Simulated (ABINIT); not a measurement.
**GaP (F-43m): a self-consistent loop beyond G0W0, cycle by cycle**

How far does self-consistency move the gap of GaP (F-43m)?

Program: ABINIT 10.8.3. Level of theory: PBE and many-body steps on it, plane waves. Results are calculated unless marked as measured.

**Experimental background.**

- Gap 2.25 ± 0.04 eV: optical gap from Tauc plot (fundamental, indirect); spectroscopic ellipsometry, Tauc-Lorentz fit and Tauc plot; 300 K; film (GaP layer on Si reference sample) on Si (“Assessment of GaPSb/Si tandem material association properties for photoelectrochemical cells”, 2020, arxiv:2002.02774).

Report form: the programs' logs are mostly left out.

## 1. Set-up

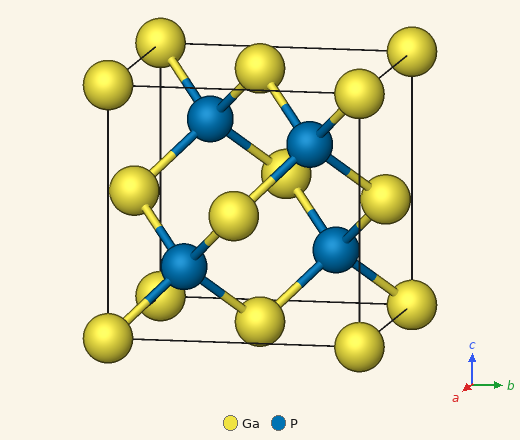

The cell as given, slightly off an axis (gallium yellow, phosphorus blue). This picture shows the conventional cell, with its axes. Bonds to atoms that aren't drawn are left out. Some periodic images of atoms are drawn too.

The cell and positions come from the Crystallography Open Database and are kept as given unless a step says otherwise.

## 2. Empty states on the mesh, 4×4×4 mesh, 84 bands

This step: ABINIT 10.8.3; DFT, PBE, plane waves, norm-conserving pseudopotentials.

The sums over transitions need many empty states on a uniform mesh; this step solves for them.

File run.abi:

```
acell 3*1.0 Angstrom
rprim 
  0.000000000000 2.725250000000 2.725250000000
  2.725250000000 0.000000000000 2.725250000000
  2.725250000000 2.725250000000 0.000000000000
ntypat 2
znucl 31 15
natom 2
typat 1 2
xred 
  0.000000000000 0.000000000000 0.000000000000
  0.250000000000 0.250000000000 0.250000000000
pp_dirpath "pseudos"
pseudos "Ga.upf, P.upf"
ecut 45
ngkpt 4 4 4
nshiftk 1
shiftk 0 0 0
kptopt 1
chksymbreak 0
iscf -2
irdden 1
istwfk *1
nband 84
nbdbuf 6
tolwfr 1e-09
nstep 60
prtvol 0
indata_prefix "in"
outdata_prefix "out"
tmpdata_prefix "tmp"
```

Launch:

```console
> OMP_NUM_THREADS=1 mpirun -n 8 abinit run.abi > log
```

Run time: 11 s. Hardware: 8 MPI ranks of Intel Xeon Platinum 8488C (Sapphire Rapids), shared host; peak memory 0.62 GiB; 83 s of CPU time.

Numbers from this step:

| Item | Value |
| --- | --- |
| gap | 1.653 eV |
| k of the valence top | 0, 0, 0 |
| k of the conduction bottom | 0.5, 0.5, 0 |
| least direct gap | 1.809 eV |
| k points computed | 8 |
| lowest point of the top converged band, above the valence top | 68.0696 eV |

On this mesh the gap is 1.653 eV.

The density comes from a self-consistent run that is not shown.

## 3. Screening, 4×4×4 mesh, 78 bands, screening to 136.1 eV

The RPA dielectric matrix is built and inverted for each q.

This step: RPA screening on PBE, plane waves, norm-conserving pseudopotentials.

run.abi: that of step 2 with these lines changed.

```diff
@@ -20,10 +20,11 @@
 chksymbreak 0
-iscf -2
-irdden 1
 istwfk *1
-nband 84
-nbdbuf 6
-tolwfr 1e-09
-nstep 60
-prtvol 0
+occopt 1
+irdwfk 1
+optdriver 3
+nband 78
+ecuteps 5
+inclvkb 2
+awtr 1
+symchi 1
 indata_prefix "in"
```

The job ended after 11 s (8 MPI ranks; peak memory 1.4 GiB).

This step gave:

```
ε∞ with local fields, on this mesh, along the program's q direction : 18.11
the same without local fields                                       : 19.71
plasma frequency                                                    : 29.76 eV
plane waves in the screening matrix                                 : 137
```

Local fields lower ε∞ by 8 %. On a Γ-centred mesh this coarse the value itself is usually too large, while a short band sum pulls it down.

## 4. G0W0

The self-energy is evaluated for the states that the input lists, and the levels follow from it, in one-shot runs by the linearised quasiparticle equation.

This step: G0W0 on PBE, plane waves, norm-conserving pseudopotentials.

run.abi: that of step 3 with these lines changed.

```diff
@@ -23,8 +23,17 @@
 irdwfk 1
-optdriver 3
+optdriver 4
 nband 78
+gwcalctyp 0
+ecutsigx 45
+symsigma 1
+nkptgw 2
+kptgw 
+  0.0000000000 0.0000000000 0.0000000000
+  0.5000000000 0.5000000000 0.0000000000
+bdgw 
+  11 17
+  12 15
 ecuteps 5
-inclvkb 2
-awtr 1
-symchi 1
+irdscr 1
+ppmodel 1
 indata_prefix "in"
```

Wall time 4 s (8 MPI ranks); peak memory 1.2 GiB.

Numbers from this step:

- G0W0 gap on the points computed: 2.174 eV
- starting gap on the mesh: 1.653 eV
- k of the valence top: 0, 0, 0
- k of the conduction bottom: 0.5, 0.5, 0
- Z at the valence top: 0.784
- Z at the conduction bottom: 0.808
- least direct G0W0 gap on the computed points: 2.680 eV

The gap on the mesh goes from 1.65 eV to 2.17 eV, a correction of +0.52 eV.

## 5. Self-consistent COHSEX, cycle 1

This step: self-consistent COHSEX on PBE, plane waves, norm-conserving pseudopotentials.

run.abi: that of step 4 with these lines changed.

```diff
@@ -25,15 +25,27 @@
 nband 78
-gwcalctyp 0
+gwcalctyp 27
 ecutsigx 45
-symsigma 1
-nkptgw 2
+symsigma 0
+nkptgw 8
 kptgw 
   0.0000000000 0.0000000000 0.0000000000
+  0.2500000000 0.0000000000 0.0000000000
+  0.5000000000 0.0000000000 0.0000000000
+  0.2500000000 0.2500000000 0.0000000000
+  0.5000000000 0.2500000000 0.0000000000
+  -0.2500000000 0.2500000000 0.0000000000
   0.5000000000 0.5000000000 0.0000000000
+  -0.2500000000 0.5000000000 0.2500000000
 bdgw 
-  11 17
-  12 15
+  11 23
+  11 23
+  11 23
+  11 23
+  11 23
+  11 23
+  11 23
+  11 23
 ecuteps 5
 irdscr 1
-ppmodel 1
+rhoqpmix 0.3
 indata_prefix "in"
```

The job ended after 32 s (8 MPI ranks; peak memory 2.4 GiB; 4.2 min of CPU time).

This step gave:

| Property | Result |
| --- | --- |
| quasiparticle gap on the mesh | 2.827 eV |
| gap of the density functional on the mesh | 1.653 eV |
| k of the valence top | 0, 0, 0 |
| k of the conduction bottom | 0.5, 0.5, 0 |
| Z at the valence top | 1 |
| Z at the conduction bottom | 1 |
| least direct quasiparticle gap on the computed points | 3.069 eV |

Against G0W0 in ABINIT (4×4×4 mesh, 78 bands, screening to 136.1 eV, Godby-Needs plasmon pole), the gap moves by +0.653 eV.

## 6. Screening, 4×4×4 mesh, 78 bands, screening to 136.1 eV

This step: RPA screening on PBE, plane waves, norm-conserving pseudopotentials.

File run.abi:

```
acell 3*1.0 Angstrom
rprim 
  0.000000000000 2.725250000000 2.725250000000
  2.725250000000 0.000000000000 2.725250000000
  2.725250000000 2.725250000000 0.000000000000
ntypat 2
znucl 31 15
natom 2
typat 1 2
xred 
  0.000000000000 0.000000000000 0.000000000000
  0.250000000000 0.250000000000 0.250000000000
pp_dirpath "pseudos"
pseudos "Ga.upf, P.upf"
ecut 45
ngkpt 4 4 4
nshiftk 1
shiftk 0 0 0
kptopt 1
chksymbreak 0
istwfk *1
occopt 1
irdwfk 1
optdriver 3
nband 78
ecuteps 5
inclvkb 2
awtr 1
symchi 1
gwcalctyp 27
nfreqre 1
nfreqim 0
mbpt_sciss 1.335 eV
nqptdm 1
qptdm 
  0 0 0
indata_prefix "in"
outdata_prefix "out"
tmpdata_prefix "tmp"
```

Wall time 3.7 s (8 MPI ranks); peak memory 1.1 GiB.

Numbers from this step:

```
ε∞ with local fields, on this mesh, along the program's q direction : 13.30
the same without local fields                                       : 14.31
plasma frequency                                                    : 29.76 eV
plane waves in the screening matrix                                 : 137
```

This screening uses the functional's bands under a rigid shift, the mean opening of the cycle before.

## 7. Screening, 4×4×4 mesh, 78 bands, screening to 136.1 eV

This step: RPA screening on PBE from quasiparticle energies and orbitals, plane waves, norm-conserving pseudopotentials.

run.abi: that of step 6 with these lines changed.

```diff
@@ -32,6 +32,12 @@
 nfreqim 0
-mbpt_sciss 1.335 eV
-nqptdm 1
+irdqps 1
+nqptdm 7
 qptdm 
-  0 0 0
+  0.2500000000 0.0000000000 0.0000000000
+  0.5000000000 0.0000000000 0.0000000000
+  0.2500000000 0.2500000000 0.0000000000
+  0.5000000000 0.2500000000 0.0000000000
+  -0.2500000000 0.2500000000 0.0000000000
+  0.5000000000 0.5000000000 0.0000000000
+  -0.2500000000 0.5000000000 0.2500000000
 indata_prefix "in"
```

File mrgscr.stdin:

```
2
merged
q0_SCR
out_SCR
1
```

Launch:

```console
> OMP_NUM_THREADS=1 mpirun -n 8 abinit run.abi > log; mrgscr < mrgscr.stdin
```

It took 9.2 s on 8 MPI ranks; peak memory 1.3 GiB; 72 s of CPU time.

This step gave:

| Quantity | Value |
| --- | --- |
| plasma frequency | 29.76 eV |
| plane waves in the screening matrix | 137 |

This screening reads the quasiparticle levels of the cycle before.

## 8. Self-consistent COHSEX, cycle 2

The corrected levels of the last cycle go back in.

This step: self-consistent COHSEX on PBE, plane waves, norm-conserving pseudopotentials.

run.abi: that of step 7 with these lines changed.

```diff
@@ -23,14 +23,10 @@
 irdwfk 1
-optdriver 3
+optdriver 4
 nband 78
-ecuteps 5
-inclvkb 2
-awtr 1
-symchi 1
 gwcalctyp 27
-nfreqre 1
-nfreqim 0
-irdqps 1
-nqptdm 7
-qptdm 
+ecutsigx 45
+symsigma 0
+nkptgw 8
+kptgw 
+  0.0000000000 0.0000000000 0.0000000000
   0.2500000000 0.0000000000 0.0000000000
@@ -42,2 +38,15 @@
   -0.2500000000 0.5000000000 0.2500000000
+bdgw 
+  11 23
+  11 23
+  11 23
+  11 23
+  11 23
+  11 23
+  11 23
+  11 23
+ecuteps 5
+irdscr 1
+irdqps 1
+rhoqpmix 0.3
 indata_prefix "in"
```

Launch:

```console
> OMP_NUM_THREADS=1 mpirun -n 8 abinit run.abi > log
```

Run time: 33 s. Hardware: 8 MPI ranks; peak memory 2.4 GiB; 4.4 min of CPU time.

Numbers from this step:

- quasiparticle gap on the mesh: 3.097 eV
- gap of the density functional on the mesh: 1.653 eV
- k of the valence top: 0, 0, 0
- k of the conduction bottom: 0.5, 0.5, 0
- least direct quasiparticle gap on the computed points: 3.368 eV

Against the cycle before, the gap moves by +0.270 eV.

## 9. Screening, 4×4×4 mesh, 78 bands, screening to 136.1 eV

This step: RPA screening on PBE, plane waves, norm-conserving pseudopotentials.

File run.abi:

```
acell 3*1.0 Angstrom
rprim 
  0.000000000000 2.725250000000 2.725250000000
  2.725250000000 0.000000000000 2.725250000000
  2.725250000000 2.725250000000 0.000000000000
ntypat 2
znucl 31 15
natom 2
typat 1 2
xred 
  0.000000000000 0.000000000000 0.000000000000
  0.250000000000 0.250000000000 0.250000000000
pp_dirpath "pseudos"
pseudos "Ga.upf, P.upf"
ecut 45
ngkpt 4 4 4
nshiftk 1
shiftk 0 0 0
kptopt 1
chksymbreak 0
istwfk *1
occopt 1
irdwfk 1
optdriver 3
nband 78
ecuteps 5
inclvkb 2
awtr 1
symchi 1
gwcalctyp 27
nfreqre 1
nfreqim 0
mbpt_sciss 1.620 eV
nqptdm 1
qptdm 
  0 0 0
indata_prefix "in"
outdata_prefix "out"
tmpdata_prefix "tmp"
```

The job ended after 3.7 s (8 MPI ranks; peak memory 1.2 GiB; 28 s of CPU time).

Numbers from this step:

```yaml
eps_infinity_with_local_fields_on_this_mesh_along_the_program_s_q_direction: 12.63
the_same_without_local_fields: 13.56
plasma_frequency: 29.76 eV
plane_waves_in_the_screening_matrix: 137
```

This screening uses the functional's bands under a rigid shift, the mean opening of the cycle before.

## 10. Screening, 4×4×4 mesh, 78 bands, screening to 136.1 eV

This step: RPA screening on PBE from quasiparticle energies and orbitals, plane waves, norm-conserving pseudopotentials.

run.abi: that of step 9 with these lines changed.

```diff
@@ -32,6 +32,12 @@
 nfreqim 0
-mbpt_sciss 1.620 eV
-nqptdm 1
+irdqps 1
+nqptdm 7
 qptdm 
-  0 0 0
+  0.2500000000 0.0000000000 0.0000000000
+  0.5000000000 0.0000000000 0.0000000000
+  0.2500000000 0.2500000000 0.0000000000
+  0.5000000000 0.2500000000 0.0000000000
+  -0.2500000000 0.2500000000 0.0000000000
+  0.5000000000 0.5000000000 0.0000000000
+  -0.2500000000 0.5000000000 0.2500000000
 indata_prefix "in"
```

mrgscr.stdin is that of step 7.

Launch:

```console
> OMP_NUM_THREADS=1 mpirun -n 8 abinit run.abi > log; mrgscr < mrgscr.stdin
```

The job ended after 9.7 s (8 MPI ranks; peak memory 1.3 GiB; 76 s of CPU time).

This step gave:

```yaml
plasma_frequency: 29.76 eV
plane_waves_in_the_screening_matrix: 137
```

This screening reads the quasiparticle levels of the cycle before.

## 11. Self-consistent COHSEX, cycle 3

This step: self-consistent COHSEX on PBE, plane waves, norm-conserving pseudopotentials.

run.abi: that of step 10 with these lines changed.

```diff
@@ -23,14 +23,10 @@
 irdwfk 1
-optdriver 3
+optdriver 4
 nband 78
-ecuteps 5
-inclvkb 2
-awtr 1
-symchi 1
 gwcalctyp 27
-nfreqre 1
-nfreqim 0
-irdqps 1
-nqptdm 7
-qptdm 
+ecutsigx 45
+symsigma 0
+nkptgw 8
+kptgw 
+  0.0000000000 0.0000000000 0.0000000000
   0.2500000000 0.0000000000 0.0000000000
@@ -42,2 +38,15 @@
   -0.2500000000 0.5000000000 0.2500000000
+bdgw 
+  11 23
+  11 23
+  11 23
+  11 23
+  11 23
+  11 23
+  11 23
+  11 23
+ecuteps 5
+irdscr 1
+irdqps 1
+rhoqpmix 0.3
 indata_prefix "in"
```

Launch:

```console
> OMP_NUM_THREADS=1 mpirun -n 8 abinit run.abi > log
```

Wall time 33 s (8 MPI ranks); peak memory 2.4 GiB.

This step gave:

* quasiparticle gap on the mesh: 3.094 eV
* gap of the density functional on the mesh: 1.653 eV
* k of the valence top: 0, 0, 0
* k of the conduction bottom: 0.5, 0.5, 0
* least direct quasiparticle gap on the computed points: 3.399 eV

Against the cycle before, the gap moves by −0.003 eV.

## 12. Screening, 4×4×4 mesh, 78 bands, screening to 136.1 eV

This step: RPA screening on PBE, plane waves, norm-conserving pseudopotentials.

File run.abi:

```
acell 3*1.0 Angstrom
rprim 
  0.000000000000 2.725250000000 2.725250000000
  2.725250000000 0.000000000000 2.725250000000
  2.725250000000 2.725250000000 0.000000000000
ntypat 2
znucl 31 15
natom 2
typat 1 2
xred 
  0.000000000000 0.000000000000 0.000000000000
  0.250000000000 0.250000000000 0.250000000000
pp_dirpath "pseudos"
pseudos "Ga.upf, P.upf"
ecut 45
ngkpt 4 4 4
nshiftk 1
shiftk 0 0 0
kptopt 1
chksymbreak 0
istwfk *1
occopt 1
irdwfk 1
optdriver 3
nband 78
ecuteps 5
inclvkb 2
awtr 1
symchi 1
gwcalctyp 27
nfreqre 1
nfreqim 0
mbpt_sciss 1.647 eV
nqptdm 1
qptdm 
  0 0 0
indata_prefix "in"
outdata_prefix "out"
tmpdata_prefix "tmp"
```

Wall time 3.8 s (8 MPI ranks); peak memory 1.1 GiB; 29 s of CPU time.

This step gave:

```
ε∞ with local fields, on this mesh, along the program's q direction : 12.57
the same without local fields                                       : 13.50
plasma frequency                                                    : 29.76 eV
plane waves in the screening matrix                                 : 137
```

This screening uses the functional's bands under a rigid shift, the mean opening of the cycle before.

## 13. Screening, 4×4×4 mesh, 78 bands, screening to 136.1 eV

This step: RPA screening on PBE from quasiparticle energies and orbitals, plane waves, norm-conserving pseudopotentials.

run.abi: that of step 12 with these lines changed.

```diff
@@ -32,6 +32,12 @@
 nfreqim 0
-mbpt_sciss 1.647 eV
-nqptdm 1
+irdqps 1
+nqptdm 7
 qptdm 
-  0 0 0
+  0.2500000000 0.0000000000 0.0000000000
+  0.5000000000 0.0000000000 0.0000000000
+  0.2500000000 0.2500000000 0.0000000000
+  0.5000000000 0.2500000000 0.0000000000
+  -0.2500000000 0.2500000000 0.0000000000
+  0.5000000000 0.5000000000 0.0000000000
+  -0.2500000000 0.5000000000 0.2500000000
 indata_prefix "in"
```

mrgscr.stdin is that of step 10.

Launch:

```console
> OMP_NUM_THREADS=1 mpirun -n 8 abinit run.abi > log; mrgscr < mrgscr.stdin
```

Elapsed: 9.7 s, on 8 MPI ranks; peak memory 1.3 GiB; 76 s of CPU time.

This step gave:

* plasma frequency: 29.76 eV
* plane waves in the screening matrix: 137

This screening reads the quasiparticle levels of the cycle before.

## 14. Self-consistent COHSEX, cycle 4

This step: self-consistent COHSEX on PBE, plane waves, norm-conserving pseudopotentials.

run.abi: that of step 13 with these lines changed.

```diff
@@ -23,14 +23,10 @@
 irdwfk 1
-optdriver 3
+optdriver 4
 nband 78
-ecuteps 5
-inclvkb 2
-awtr 1
-symchi 1
 gwcalctyp 27
-nfreqre 1
-nfreqim 0
-irdqps 1
-nqptdm 7
-qptdm 
+ecutsigx 45
+symsigma 0
+nkptgw 8
+kptgw 
+  0.0000000000 0.0000000000 0.0000000000
   0.2500000000 0.0000000000 0.0000000000
@@ -42,2 +38,15 @@
   -0.2500000000 0.5000000000 0.2500000000
+bdgw 
+  11 23
+  11 23
+  11 23
+  11 23
+  11 23
+  11 23
+  11 23
+  11 23
+ecuteps 5
+irdscr 1
+irdqps 1
+rhoqpmix 0.3
 indata_prefix "in"
```

Launch:

```console
> OMP_NUM_THREADS=1 mpirun -n 8 abinit run.abi > log
```

Run time: 33 s. Hardware: 8 MPI ranks; peak memory 2.4 GiB.

Numbers from this step:

```
quasiparticle gap on the mesh                         : 3.042 eV
gap of the density functional on the mesh             : 1.653 eV
k of the valence top                                  : 0, 0, 0
k of the conduction bottom                            : 0.5, 0.5, 0
least direct quasiparticle gap on the computed points : 3.371 eV
```

Against the cycle before, the gap moves by −0.052 eV.

## 15. Screening, 4×4×4 mesh, 78 bands, screening to 136.1 eV

This step: RPA screening on PBE, plane waves, norm-conserving pseudopotentials.

File run.abi:

```
acell 3*1.0 Angstrom
rprim 
  0.000000000000 2.725250000000 2.725250000000
  2.725250000000 0.000000000000 2.725250000000
  2.725250000000 2.725250000000 0.000000000000
ntypat 2
znucl 31 15
natom 2
typat 1 2
xred 
  0.000000000000 0.000000000000 0.000000000000
  0.250000000000 0.250000000000 0.250000000000
pp_dirpath "pseudos"
pseudos "Ga.upf, P.upf"
ecut 45
ngkpt 4 4 4
nshiftk 1
shiftk 0 0 0
kptopt 1
chksymbreak 0
istwfk *1
occopt 1
irdwfk 1
optdriver 3
nband 78
ecuteps 5
inclvkb 2
awtr 1
symchi 1
gwcalctyp 27
nfreqre 1
nfreqim 0
mbpt_sciss 1.621 eV
nqptdm 1
qptdm 
  0 0 0
indata_prefix "in"
outdata_prefix "out"
tmpdata_prefix "tmp"
```

It took 3.8 s on 8 MPI ranks; peak memory 1.1 GiB.

This step gave:

```
ε∞ with local fields, on this mesh, along the program's q direction : 12.63
the same without local fields                                       : 13.56
plasma frequency                                                    : 29.76 eV
plane waves in the screening matrix                                 : 137
```

This screening uses the functional's bands under a rigid shift, the mean opening of the cycle before.

## 16. Screening, 4×4×4 mesh, 78 bands, screening to 136.1 eV

This step: RPA screening on PBE from quasiparticle energies and orbitals, plane waves, norm-conserving pseudopotentials.

run.abi: that of step 15 with these lines changed.

```diff
@@ -32,6 +32,12 @@
 nfreqim 0
-mbpt_sciss 1.621 eV
-nqptdm 1
+irdqps 1
+nqptdm 7
 qptdm 
-  0 0 0
+  0.2500000000 0.0000000000 0.0000000000
+  0.5000000000 0.0000000000 0.0000000000
+  0.2500000000 0.2500000000 0.0000000000
+  0.5000000000 0.2500000000 0.0000000000
+  -0.2500000000 0.2500000000 0.0000000000
+  0.5000000000 0.5000000000 0.0000000000
+  -0.2500000000 0.5000000000 0.2500000000
 indata_prefix "in"
```

mrgscr.stdin is that of step 13.

Launch:

```console
> OMP_NUM_THREADS=1 mpirun -n 8 abinit run.abi > log; mrgscr < mrgscr.stdin
```

Run time: 9.8 s. Hardware: 8 MPI ranks; peak memory 1.3 GiB; 76 s of CPU time.

This step gave:

| Property | Result |
| --- | --- |
| plasma frequency | 29.76 eV |
| plane waves in the screening matrix | 137 |

This screening reads the quasiparticle levels of the cycle before.

## 17. Self-consistent COHSEX, cycle 5

This step: self-consistent COHSEX on PBE, plane waves, norm-conserving pseudopotentials.

run.abi: that of step 16 with these lines changed.

```diff
@@ -23,14 +23,10 @@
 irdwfk 1
-optdriver 3
+optdriver 4
 nband 78
-ecuteps 5
-inclvkb 2
-awtr 1
-symchi 1
 gwcalctyp 27
-nfreqre 1
-nfreqim 0
-irdqps 1
-nqptdm 7
-qptdm 
+ecutsigx 45
+symsigma 0
+nkptgw 8
+kptgw 
+  0.0000000000 0.0000000000 0.0000000000
   0.2500000000 0.0000000000 0.0000000000
@@ -42,2 +38,15 @@
   -0.2500000000 0.5000000000 0.2500000000
+bdgw 
+  11 23
+  11 23
+  11 23
+  11 23
+  11 23
+  11 23
+  11 23
+  11 23
+ecuteps 5
+irdscr 1
+irdqps 1
+rhoqpmix 0.3
 indata_prefix "in"
```

Launch:

```console
> OMP_NUM_THREADS=1 mpirun -n 8 abinit run.abi > log
```

The job ended after 33 s (8 MPI ranks; peak memory 2.4 GiB; 4.4 min of CPU time).

Numbers from this step:

```
quasiparticle gap on the mesh                         : 3.001 eV
gap of the density functional on the mesh             : 1.653 eV
k of the valence top                                  : 0, 0, 0
k of the conduction bottom                            : 0.5, 0.5, 0
least direct quasiparticle gap on the computed points : 3.344 eV
```

Against the cycle before, the gap moves by −0.041 eV.

(Continued in part 2 of 2.)

[Paths, hosts, dates, memory and timing lines, banners, echoed tables and standing remarks are left out of the program output.]

[Logs are printed without paths, hosts, clocks, repeated set-up lines and the standing remarks that a program may print on its own settings, such as how far it seeks lower states.]

[Runs of the session that timed out or met a known fault of the program may be left out.]

[Hosts, paths, dates, database ids (printed as entryN), source tags and the programs' standing remarks are cut or masked in the printed files.]

[G0W0 gaps are taken among the corrected bands and points alone; a level outside them can change the order at an edge.]

[Where the unnamed code stands beside ABINIT at settings called matched, ABINIT's density can come from a denser mesh and the files from another edition; pairs whose starting gaps differed by over 0.03 eV were left out, so agreement reads better than it is.]
